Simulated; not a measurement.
## Te2Mo (2H monolayer): band gap by G0W0 on HSE06

How far does one-shot GW move the HSE06 gap of Te2Mo (2H monolayer)?

Program: an electronic-structure code. Level of theory: HSE06, then G0W0 on it, plane waves, PAW. Results are calculated unless marked as measured.

**Experimental background.**

- Gap 1.175 eV: optical gap, A:1s exciton energy at zero field; optical transmission; 4 K; monolayer (exfoliated monolayer encapsulated in hBN) (“Revealing exciton masses and dielectric properties of monolayer semiconductors with high magnetic fields”, 2019, pmc:6744484).

- Gap 1.352 ± 0.003 eV: free-particle direct gap at K; magneto-absorption of Rydberg excitons; 4 K; monolayer (exfoliated monolayer encapsulated in hBN; kappa assumed 4.4) (“Revealing exciton masses and dielectric properties of monolayer semiconductors with high magnetic fields”, 2019, pmc:6744484).

- Gap 1.9 eV: quasiparticle gap from dI/dV spectrum; scanning tunneling spectroscopy; 9 K; monolayer (MBE-grown monolayer on HOPG, 1H domain) on HOPG (“Electronic Janus lattice and kagome-like bands in coloring-triangular MoTe2 monolayers”, 2023, pmc:10562484).

- Gap 1.1 eV: direct optical gap (A exciton) from PL; photoluminescence; 300 K; monolayer (exfoliated monolayer on 90 nm SiO2/Si) on SiO2/Si (“Direct versus indirect band gap emission and exciton-exciton annihilation in atomically thin molybdenum ditelluride (MoTe2)”, 2016, arxiv:1602.03071).

Report form: the programs' logs are mostly left out.

In doubt: masses and optical values from hybrid runs of this build are listed as unsure (step 3), which bears on the screening that GW takes from such a start.

## Step 1: Starting point

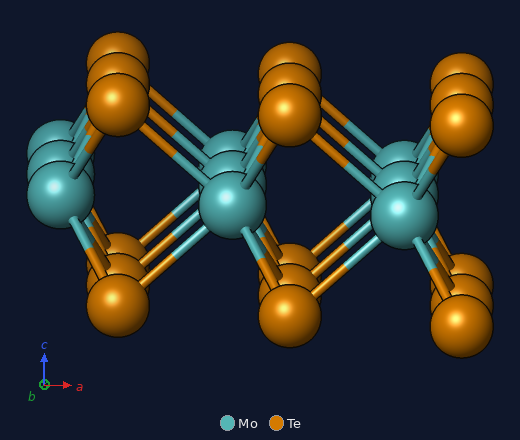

The cell as given, nearly edge on (molybdenum teal, tellurium orange). 3×3×1 cells are drawn.

The cell holds 3 atoms: 1 Mo and 2 Te. Its edges and angles: a = 3.555 Å, b = 3.555 Å, c = 30.400 Å, α = 90.0°, β = 90.0°, γ = 120.0°. Vacuum lies along c.

The structure was relaxed with PBE. The runs that relaxed it are not among those shown. Spin-orbit coupling is left out unless a step names it. The default PAW set here is soft_1. Its files were made with PBE. The Coulomb interaction is cut off across the vacuum.

## Step 2: HSE06 levels on the mesh and at the corners of the zone

The screened hybrid is the usual rung above semilocal functionals: a quarter of exact exchange, cut off beyond a few ångström.

This step: DFT, HSE06, plane waves, PAW.

File input.yaml:

```yaml
crystal:
  lattice:
    - [3.5551949043, 0.0, 0.0]
    - [-1.7775974521, 3.0788891025, 0.0]
    - [0.0, 0.0, 30.4]
  atoms:
    - { symbol: Mo, position: [0.3333333333, 0.6666666667, 0.5] }
    - { symbol: Te, position: [0.6666666667, 0.3333333333, 0.5594649961] }
    - { symbol: Te, position: [0.6666666667, 0.3333333333, 0.4405350039] }
  periodic: [true, true, false]
kpoints:
  mp_grid: { grid: [6, 6, 1] }
  band_path:
    path: [[0.0, 0.0, 0.0], [0.5, 0.0, 0.0], [0.3333333333, 0.3333333333, 0.0]]
    npoints: 1
hamiltonian:
  xc: hse06
  pseudopotentials: { kind: paw, paw: { folder: "./paw" } }
scf:
  occupations: { method: fixed }
  n_extra_bands: 5
  convergence: { dr2_threshold: 1.0e-10 }
output:
  eigenvalues: true
```

Command:

```console
dft run input.yaml --threads 3 --pin off --max-ram 92160MiB --backend cuda --events-out ev --progress --plain --runs-dir out --devices 1 --max-vram 13GiB
```

The job ended after 33 s (1 × NVIDIA H100 80GB HBM3 (shared by 6 runs) with 3 threads of AMD EPYC 7R13 (Zen 3), shared host; peak memory 1.5 GiB; 22 s of CPU time).

Numbers from this step:

- gap: 1.493 eV
- valence top at: K
- conduction bottom at: K
- least direct gap: 1.493 eV
- cell height: 30.40 Å
- thickness between outer atoms: 3.615 Å
- ionisation potential (top face): 5.196 eV
- electron affinity (top face): 3.703 eV
- exact-exchange fraction: 0.25

The gap is direct, at (0.333, 0.333, 0.000).

## Step 3: One-shot GW

Now the one-shot GW correction: screening in the RPA, then the self-energy of the levels asked for.

This step: G0W0 on HSE06, plane waves, PAW.

input.yaml, the sections that differ from step 2:

```yaml
kpoints:
  mp_grid: { grid: [9, 9, 1] }
scf:
  occupations: { method: fixed }
gw:
  n_empty_bands: 405
  ecut_chi: 66.0
  qp_bands: [v2, c2]
  qp_kpoints: band_edges
  screening: { model: contour_deformation }
# crystal, hamiltonian: as in step 2
# output: removed
```

Run time: 4 min. Hardware: 1 × NVIDIA H100 80GB HBM3 (shared by 6 runs) with 3 threads; peak memory 2.9 GiB.

This step gave:

- bands summed: 428
- plane waves in the screening matrix: 419
- q-points in the mesh: 81
- G0W0 gap on the mesh: 1.800 eV
- k of the valence top: 0.3333, 0.3333, 0
- k of the conduction bottom: 0.3333, 0.3333, 0
- starting gap on the mesh: 1.489 eV
- Z at the valence top: 0.7241
- Z at the conduction bottom: 0.7191
- least direct G0W0 gap on the computed points: 1.800 eV

The gap on the mesh goes from 1.49 eV to 1.80 eV, a correction of +0.31 eV. Between the two edge states, bare exchange in place of the xc potential would open the gap by 3.91 eV, and correlation takes back 3.60 eV.

Limits: finite bands, cutoff and mesh; coarse mesh for a sheet; no spin-orbit coupling. v1 is the top filled band, c1 the lowest empty one. Levels before and after the correction, in eV, zero at the valence-band top of each column:

|  | conduction bottom | valence top |
| --- | --- | --- |
| HSE06 | 1.49 | 0.00 |
| G0W0 | 1.80 | 0.00 |

|  | level | occupation | energy (eV) |
| --- | --- | --- | --- |
| HSE06 | (0.333 0.333 0) v2 | 2 | -2.044 |
| HSE06 | (0.333 0.333 0) v1 | 2 | 0.000 |
| HSE06 | (0.333 0.333 0) c1 | 0 | 1.489 |
| HSE06 | (0.333 0.333 0) c2 | 0 | 2.389 |
| G0W0 | (0.333 0.333 0) v2 | 2 | -2.101 |
| G0W0 | (0.333 0.333 0) v1 | 2 | 0.000 |
| G0W0 | (0.333 0.333 0) c1 | 0 | 1.800 |
| G0W0 | (0.333 0.333 0) c2 | 0 | 2.629 |

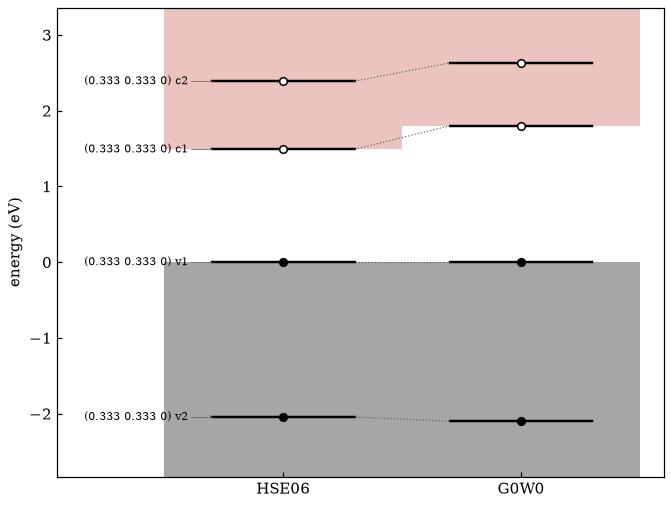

Levels before and after the correction. Shaded: valence and conduction bands. Filled marks are occupied levels, open marks empty ones.

The parts of the quasiparticle energy at the two band edges (eV; QP = start + Σx + Σc − Vxc):

| run | edge | start | Σx | Σc | Vxc | Z | QP |
| --- | --- | --- | --- | --- | --- | --- | --- |
| G0W0 | valence top | -5.19 | -18.06 | 0.20 | -18.07 | 0.72 | -4.99 |
| G0W0 | conduction bottom | -3.70 | -15.14 | -3.40 | -19.06 | 0.72 | -3.19 |

For a hybrid start, Vxc holds its share of exact exchange.

## Step 4: Outcome

```json
{
  "HSE06 gap": "1.49 eV, direct",
  "G0W0 gap on the mesh": "1.80 eV, from k = (0.333, 0.333, 0.000) to k = (0.333, 0.333, 0.000)",
  "GW settings": "9×9×1 mesh, 405 empty bands, screening to 66 eV",
  "known limits": "not at the basis limit; coarse mesh for a sheet; no spin-orbit coupling"
}
```

What this shows: The correction moves the gap on the mesh from 1.49 eV to 1.80 eV (+0.31 eV): the valence edge shifts by +0.20 eV and the conduction edge by +0.52 eV on the run's own scale; in a sheet such absolute shifts are far from their band limit. Z is 0.72 and 0.72 at the edges, as usual for well-defined quasiparticles. The GW step took 4 min, about 7.4 times the 33 s of the HSE06 step. Bands and cutoff are finite, so the gap is not at the basis limit. The miss can reach some tenths of an eV and take either sign; the mesh is an error of its own. Against experiment, by G0W0@HSE06: the direct gap of 1.80 eV lies +0.63 eV from the measured 1.175 eV (exciton, 4 K, encapsulated, 2019); the direct gap of 1.80 eV lies +0.45 eV from the measured 1.352 ± 0.003 eV (electronic, 4 K, encapsulated, 2019); the gap of 1.80 eV lies −0.10 eV from the measured 1.9 eV (electronic, 9 K, on HOPG, 2023); the direct gap of 1.80 eV lies +0.70 eV from the measured 1.1 eV (exciton, 300 K, on SiO2/Si, 2016). An exciton line or allowed optical edge lies below the quasiparticle gap by the binding energy; a forbidden edge can push the onset above it. The computed sheet is free-standing; a substrate or cover screens it further and lowers both gap and binding, while the exciton line moves little. The calculation has static nuclei and no excitons; a measured gap holds zero-point and thermal motion, which mostly lowers it. With atoms this heavy the missing spin-orbit coupling can matter too. The mesh in the plane is coarse for a sheet; gap and any exciton binding can still move on denser ones.

[Paths, hosts, dates, memory and timing lines, banners, echoed tables and standing remarks are left out of the program output.]

[Logs are printed without paths, hosts, clocks, repeated set-up lines and the standing remarks that a program may print on its own settings, such as how far it seeks lower states.]

[Runs of the session that timed out or met a known fault of the program may be left out.]

[Cells called generated may have been cut or substituted from an entry of the Crystallography Open Database or the Materials Project.]

[Hosts, paths, dates, database ids (printed as entryN), source tags and the programs' standing remarks are cut or masked in the printed files.]
